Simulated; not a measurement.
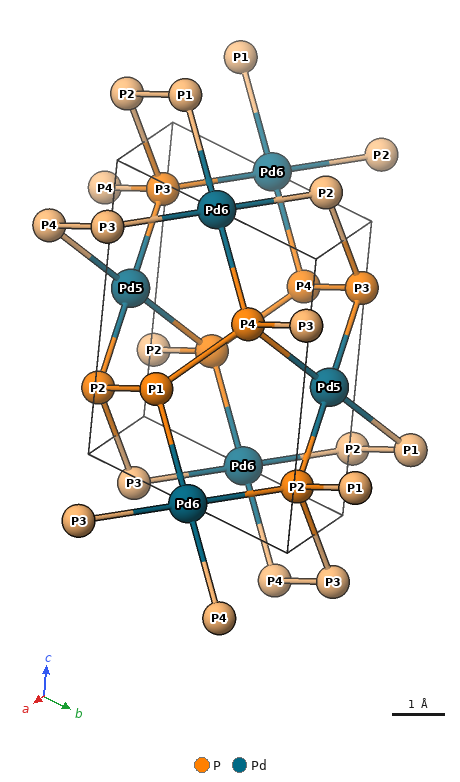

*The structure as given in the input (ball-and-stick view of the cell of the calculation, seen slightly off an axis; neighbours outside the cell are drawn fainter; atoms are numbered from 1 in the order of the input).*

Near neighbours in the crystal (not all of them lie inside the picture): P has 2 P at 2.21 to 2.22 Å and 2 Pd at 2.35 Å; Pd has 4 P at 2.35 Å.

PdP2: geometry relaxation (part 1 of 2)

- system: PdP2 (6 atoms in the cell)
- method: DFT PBE, scalar-relativistic, plane waves, PAW, no spin polarisation

The structure derives from a Materials Project entry. Figures and captions count atoms from 1; the log counts them from 0 in places.

### Input
```yaml
crystal:
  lattice:
    - [3.4450078351, -2.9287279151, 0.0]
    - [3.4450078351, 2.9287279151, 0.0]
    - [-3.0907688769, 0.0, 5.0035182082]
  atoms:
    - { symbol: P, position: [0.06130202, 0.31039852, 0.33398822] }
    - { symbol: P, position: [0.68960148, 0.93869798, 0.16601178] }
    - { symbol: P, position: [0.31039852, 0.06130202, 0.83398822] }
    - { symbol: P, position: [0.93869798, 0.68960148, 0.66601178] }
    - { symbol: Pd, position: [0.5, 0.0, 0.5] }
    - { symbol: Pd, position: [0.0, 0.5, 0.0] }
basis:
  ecutwfc: 420
  ecutrho_ratio: 4
kpoints:
  mp_grid: { grid: [8, 8, 6] }
hamiltonian:
  xc: pbe
scf:
  occupations: { method: gaussian, width: 0.05 }
output:
  forces: true
  stress: true
  eigenvalues: true
relax:
  f_tol: 0.02
  max_steps: 40
  cell: { stress_tol: 0.2, fix: [volume] }
```

Launched with:
```bash
dft run input.yaml --threads 8 --pin off --max-ram 15360MiB --backend cpu --events-out ev --progress --plain --runs-dir out
```

### Log
```
Engine: dft, x86_64-unknown-linux-gnu
Pseudopotentials: kind: paw
Pseudopotential: P, paw, valence charge 5, recommended cutoff 420 eV (normal), P.paw
Pseudopotential: Pd, paw, valence charge 18, recommended cutoff 420 eV (normal), Pd.paw
Functional definition: PBE
  parameter kappa = 0.804
  parameter beta = 0.06672455060314922
  exchange = pbe_x(kappa = kappa, mu = beta*pi^2/3)
  correlation = pbe_c(beta = beta)
Crystal: 6 atoms, lattice volume = 100.966 Å³
Basis set: ecut = 420 eV, 1979 PW (Γ), exchange–correlation on 64×64×80 points (8 copies of the dense FFT grid, shifted against one another)
Bands: 34, of which v1, the nominal top of the filled ones, is band 28 counted from 1 (27 counted from 0)
Symmetry: 4 space group operations
Space group: C2/c (ITA 15), of the structure as read, at distance tolerance 4.7e-5 Å
k-points: 114 of 384
Non-local potential: P, projectors of the file, l = 0: 2, l = 1: 2, l = 2: 2
Non-local potential: Pd, projectors of the file, l = 0: 2, l = 1: 2, l = 2: 2, l = 3: 1
PAW form: soft (Blöchl's): semilocal exchange-correlation on the pseudo side does not see the compensation charge
PAW one-centre angular grid: P, 110 points (default); XC on 64 Gauss nodes
PAW one-centre angular grid: Pd, 590 points (default); XC on 64 Gauss nodes
Initial density: superposition of atomic densities (neutral atoms: chi_scale 0, normalization atom), corrected by the library's trained network
Initial wavefunctions: pseudopotential atomic-orbital guess
Functional: x = pbe(κ = 0.804, μ = 0.2195149727645171), c = pbe(β = 0.06672455060314922)
SCF iter   1: F=—  HF=-16971.181588 eV  |F-HF|=—  |Δ(HF+E_count)|=         —  Δρ=4.30e-3  dr2=6.38e-3  ethr=1.77e-3  ⟨swp⟩=8.4  Hψ=19133  notcnv=0
preconditioner: auto → Resta (q_TF=auto, 2.473 Å⁻¹)  ε∞=9.7  [insulator: Δε(μ)=0.438 eV  Ē_g=7.940 eV  σ=0.050 eV  W_gap=1.00  n_scr=26 (ndim 8)  ℏωp=23.4 eV  f_vac=0.000  D(μ)=0.00/eV (n_scr^D=0)  ε∞_Penn≈9.7]
SCF iter   2: F=—  HF=-16971.178269 eV  |F-HF|=—  |Δ(HF+E_count)|=   3.32e-3  Δρ=2.21e-3  dr2=2.05e-3  ethr=1.14e-5  ⟨swp⟩=3.1  Hψ=7677  notcnv=0  defer=49
SCF iter   3: F=—  HF=-16971.178224 eV  |F-HF|=—  |Δ(HF+E_count)|=   4.49e-5  Δρ=4.42e-4  dr2=2.32e-4  ethr=3.66e-6  ⟨swp⟩=2.4  Hψ=6950  notcnv=0  defer=49
SCF iter   4: F=—  HF=-16971.178203 eV  |F-HF|=—  |Δ(HF+E_count)|=   2.03e-5  Δρ=1.54e-4  dr2=3.28e-5  ethr=4.14e-7  ⟨swp⟩=2.3  Hψ=5082  notcnv=0  defer=49
SCF iter   5: F=—  HF=-16971.178207 eV  |F-HF|=—  |Δ(HF+E_count)|=   3.73e-6  Δρ=5.20e-5  dr2=3.46e-6  ethr=5.85e-8  ⟨swp⟩=2.0  Hψ=5622  notcnv=0  defer=49
SCF iter   6: F=—  HF=-16971.178208 eV  |F-HF|=—  |Δ(HF+E_count)|=   3.40e-7  Δρ=1.22e-5  dr2=1.40e-7  ethr=6.17e-9  ⟨swp⟩=2.1  Hψ=5521  notcnv=0  defer=49
SCF iter   7: F=-16971.178208 eV  HF=-16971.178208 eV  |F-HF|=6.19e-9  |Δ(HF+E_count)|=   1.78e-7  Δρ=2.32e-6  dr2=6.71e-9  ethr=1.79e-10  ⟨swp⟩=10.2  Hψ=18384  notcnv=0
SCF 1 converged in 7 iterations: F = -16971.178208 eV  dr2 = 6.71e-9
  greatest PAW one-centre occupation: 0.999 electrons in one spin orbital (limit 2), on the Pd atom at site 5 (counted from 0), in its partial waves of l = 0
relax step   1: F+E_penalty+E_count = -16971.17820770 eV  Δ(F+E_penalty+E_count) = +0.000e0 eV  max|allowed force component| = 1.510e-1 eV/Å  Δτ_max = 0.0000 Å  P = +2.354 GPa  Ω = 100.966 Å³  fix = [volume]  reactions: volume +2.354 GPa  (7 SCF iters, dr2 threshold 1.00e-7 eV, accepted)
Initial density: handed on by an earlier stage of this run
Initial wavefunctions: those handed on with the density
iter 1 solved again at ethr=9.91e-7 eV; its pass at ethr=3.10e-3 eV (dr2=5.55e-4 eV) is discarded
SCF iter   1: F=—  HF=-16971.182842 eV  |F-HF|=—  |Δ(HF+E_count)|=         —  Δρ=1.08e-3  dr2=5.54e-4  ethr=9.91e-7  ⟨swp⟩=2.5  Hψ=22917  notcnv=0
preconditioner: auto → Resta (q_TF=auto, 2.473 Å⁻¹)  ε∞=9.7  [insulator: Δε(μ)=0.395 eV  Ē_g=7.917 eV  σ=0.050 eV  W_gap=1.00  n_scr=26 (ndim 8)  ℏωp=23.4 eV  f_vac=0.000  D(μ)=0.00/eV (n_scr^D=0)  ε∞_Penn≈9.7]
SCF iter   2: F=—  HF=-16971.182816 eV  |F-HF|=—  |Δ(HF+E_count)|=   2.65e-5  Δρ=6.10e-4  dr2=2.02e-4  ethr=9.89e-7  ⟨swp⟩=1.0  Hψ=3876  notcnv=0
SCF iter   3: F=—  HF=-16971.182810 eV  |F-HF|=—  |Δ(HF+E_count)|=   5.23e-6  Δρ=7.16e-5  dr2=3.44e-6  ethr=3.62e-7  ⟨swp⟩=2.0  Hψ=6143  notcnv=0
iter 4 did not close the SCF: its close was put off for the readings that it lacked (scf_convergence_deferred on its scf_iter line)
SCF iter   4: F=-16971.182811 eV  HF=-16971.182811 eV  |F-HF|=6.48e-8  |Δ(HF+E_count)|=   6.91e-7  Δρ=2.06e-5  dr2=5.51e-7  ethr=6.13e-9  ⟨swp⟩=3.0  Hψ=7857  notcnv=0
iter 5 did not close the SCF: its close was put off for the readings that it lacked (scf_convergence_deferred on its scf_iter line)
SCF iter   5: F=-16971.182811 eV  HF=-16971.182811 eV  |F-HF|=1.01e-8  |Δ(HF+E_count)|=   5.53e-8  Δρ=9.56e-6  dr2=7.91e-8  ethr=9.84e-10  ⟨swp⟩=2.4  Hψ=6400  notcnv=0
SCF iter   6: F=-16971.182811 eV  HF=-16971.182811 eV  |F-HF|=7.22e-9  |Δ(HF+E_count)|=   2.32e-8  Δρ=3.80e-6  dr2=1.58e-8  ethr=1.41e-10  ⟨swp⟩=3.4  Hψ=16538  notcnv=0
SCF 2 converged in 6 iterations: F = -16971.182811 eV  dr2 = 1.58e-8
relax step   2: F+E_penalty+E_count = -16971.18281112 eV  Δ(F+E_penalty+E_count) = -4.603e-3 eV  max|allowed force component| = 4.658e-2 eV/Å  Δτ_max = 0.0093 Å  P = +1.845 GPa  Ω = 100.966 Å³  energy of the carried Pulay correction = -1.981e-17 eV  fix = [volume]  reactions: volume +1.845 GPa  (6 SCF iters, dr2 threshold 6.00e-7 eV, accepted)
iter 1 solved again at ethr=1.60e-7 eV; its pass at ethr=3.10e-3 eV (dr2=8.93e-5 eV) is discarded
SCF iter   1: F=—  HF=-16971.183405 eV  |F-HF|=—  |Δ(HF+E_count)|=         —  Δρ=3.97e-4  dr2=6.59e-5  ethr=1.60e-7  ⟨swp⟩=3.1  Hψ=20316  notcnv=0
preconditioner: auto → Resta (q_TF=auto, 2.473 Å⁻¹)  ε∞=9.7  [insulator: Δε(μ)=0.406 eV  Ē_g=7.914 eV  σ=0.050 eV  W_gap=1.00  n_scr=26 (ndim 8)  ℏωp=23.4 eV  f_vac=0.000  D(μ)=0.00/eV (n_scr^D=0)  ε∞_Penn≈9.7]
SCF iter   2: F=—  HF=-16971.183405 eV  |F-HF|=—  |Δ(HF+E_count)|=   6.13e-8  Δρ=2.19e-4  dr2=2.26e-5  ethr=1.18e-7  ⟨swp⟩=1.0  Hψ=3879  notcnv=0
SCF iter   3: F=—  HF=-16971.183404 eV  |F-HF|=—  |Δ(HF+E_count)|=   5.52e-7  Δρ=2.09e-5  dr2=2.20e-7  ethr=4.03e-8  ⟨swp⟩=2.1  Hψ=5915  notcnv=0
iter 4 did not close the SCF: its close was put off for the readings that it lacked (scf_convergence_deferred on its scf_iter line)
SCF iter   4: F=-16971.183404 eV  HF=-16971.183404 eV  |F-HF|=5.94e-9  |Δ(HF+E_count)|=   6.10e-8  Δρ=4.79e-6  dr2=2.10e-8  ethr=3.93e-10  ⟨swp⟩=2.1  Hψ=6325  notcnv=0
iter 5 did not close the SCF: its close was put off for the readings that it lacked (scf_convergence_deferred on its scf_iter line)
SCF iter   5: F=-16971.183404 eV  HF=-16971.183404 eV  |F-HF|=1.20e-10  |Δ(HF+E_count)|=   8.96e-9  Δρ=1.29e-6  dr2=2.33e-9  ethr=3.74e-11  ⟨swp⟩=2.1  Hψ=5772  notcnv=0
SCF iter   6: F=-16971.183404 eV  HF=-16971.183404 eV  |F-HF|=5.09e-11  |Δ(HF+E_count)|=  9.02e-10  Δρ=6.02e-7  dr2=2.97e-10  ethr=4.17e-12  ⟨swp⟩=3.3  Hψ=14117  notcnv=0
SCF 3 converged in 6 iterations: F = -16971.183404 eV  dr2 = 2.97e-10
relax step   3: F+E_penalty+E_count = -16971.18340409 eV  Δ(F+E_penalty+E_count) = -5.930e-4 eV  max|allowed force component| = 1.223e-2 eV/Å  Δτ_max = 0.0039 Å  P = +1.781 GPa  Ω = 100.966 Å³  fix = [volume]  reactions: volume +1.781 GPa  (6 SCF iters, dr2 threshold 1.42e-7 eV, accepted)
Initial wavefunctions: pseudopotential atomic-orbital guess (no wavefunctions were taken with the density)
iter 1 solved again at ethr=3.55e-7 eV; its pass at ethr=3.10e-3 eV (dr2=1.99e-4 eV) is discarded
SCF iter   1: F=—  HF=-16971.183445 eV  |F-HF|=—  |Δ(HF+E_count)|=         —  Δρ=4.98e-5  dr2=6.55e-8  ethr=3.55e-7  ⟨swp⟩=4.0  Hψ=30090  notcnv=0
eigensolver tolerance schedule: the retry pair's looser diagonalisation over-reported the residual by 3038.36 of it (diagonalisation noise at 0.53 of the residual, at the tolerance the schedule requests for it); recorded, not acted on — ethr = c·dr2/N_el stays at c = 1.0e-1
SCF iter   2: F=—  HF=-16971.183463 eV  |F-HF|=—  |Δ(HF+E_count)|=   1.82e-5  Δρ=2.52e-5  dr2=1.67e-8  ethr=1.17e-10  ⟨swp⟩=3.7  Hψ=8750  notcnv=0
iter 3 did not close the SCF: its close was put off for the readings that it lacked (scf_convergence_deferred on its scf_iter line)
SCF iter   3: F=-16971.183468 eV  HF=-16971.183468 eV  |F-HF|=1.05e-8  |Δ(HF+E_count)|=   4.78e-6  Δρ=1.34e-6  dr2=2.32e-10  ethr=2.98e-11  ⟨swp⟩=2.6  Hψ=6688  notcnv=0
iter 4 did not close the SCF: its close was put off for the readings that it lacked (scf_convergence_deferred on its scf_iter line)
SCF iter   4: F=-16971.183468 eV  HF=-16971.183468 eV  |F-HF|=6.55e-11  |Δ(HF+E_count)|=   1.05e-8  Δρ=2.92e-7  dr2=6.75e-11  ethr=1.00e-12  ⟨swp⟩=2.0  Hψ=4564  notcnv=0
iter 5 did not close the SCF: its close was put off for the readings that it lacked (scf_convergence_deferred on its scf_iter line)
SCF iter   5: F=-16971.183468 eV  HF=-16971.183468 eV  |F-HF|=3.64e-12  |Δ(HF+E_count)|=  9.09e-11  Δρ=1.08e-7  dr2=1.08e-11  ethr=1.00e-12  ⟨swp⟩=1.1  Hψ=3902  notcnv=0
iter 6 did not close the SCF: its close was put off for the readings that it lacked (scf_convergence_deferred on its scf_iter line)
SCF iter   6: F=-16971.183468 eV  HF=-16971.183468 eV  |F-HF|=7.28e-12  |Δ(HF+E_count)|=  3.64e-12  Δρ=3.66e-8  dr2=2.24e-12  ethr=1.00e-12  ⟨swp⟩=1.2  Hψ=3933  notcnv=0
SCF iter   7: F=-16971.183468 eV  HF=-16971.183468 eV  |F-HF|=3.64e-12  |Δ(HF+E_count)|=  3.64e-12  Δρ=9.04e-9  dr2=7.47e-14  ethr=1.00e-12  ⟨swp⟩=3.6  Hψ=12676  notcnv=0
SCF 4 converged in 7 iterations: F = -16971.183468 eV  dr2 = 7.47e-14
relax step   4: F+E_penalty+E_count = -16971.18346793 eV  Δ(F+E_penalty+E_count) = -6.383e-5 eV  max|allowed force component| = 1.227e-2 eV/Å  Δτ_max = 0.0000 Å  P = +1.781 GPa  Ω = 100.966 Å³  fix = [volume]  reactions: volume +1.781 GPa  stress off target by 7.89e-2 GPa on what of the cell is left free  SCF on the basis re-selected at this cell (its energy is not comparable with the rows above)  (7 SCF iters)
```

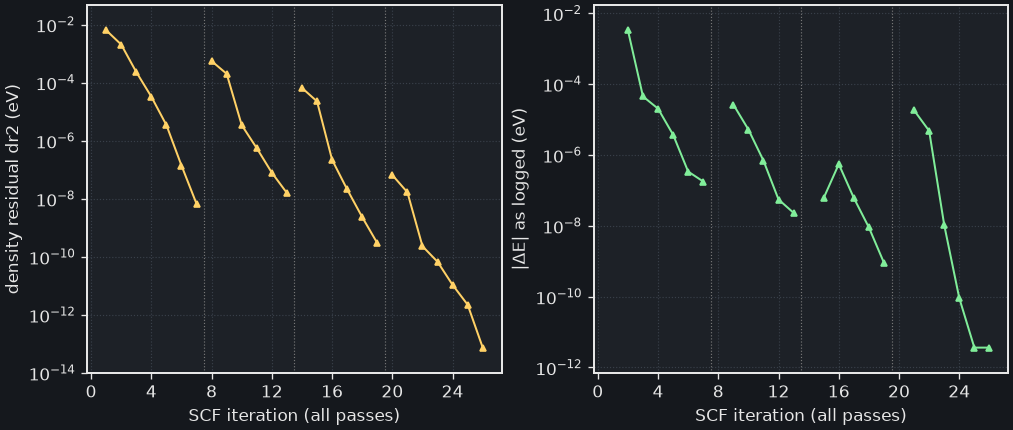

*Convergence of the self-consistent field: density residual dr2 and size of the energy change against the SCF iteration. The dotted lines part the SCF passes of the relaxation: geometry steps, rejected trials and re-solves on a re-selected basis.*

The passes take 7, 6, 6 and 7 iterations.

Run time: the PBE fixed-volume relaxation behind this (6 atoms in its input) took 47 s on 8 threads of Intel Xeon at 2.5 GHz (Skylake/Cascade Lake), with a peak memory of 0.73 GiB. The host was shared with other jobs. The program was a development build.
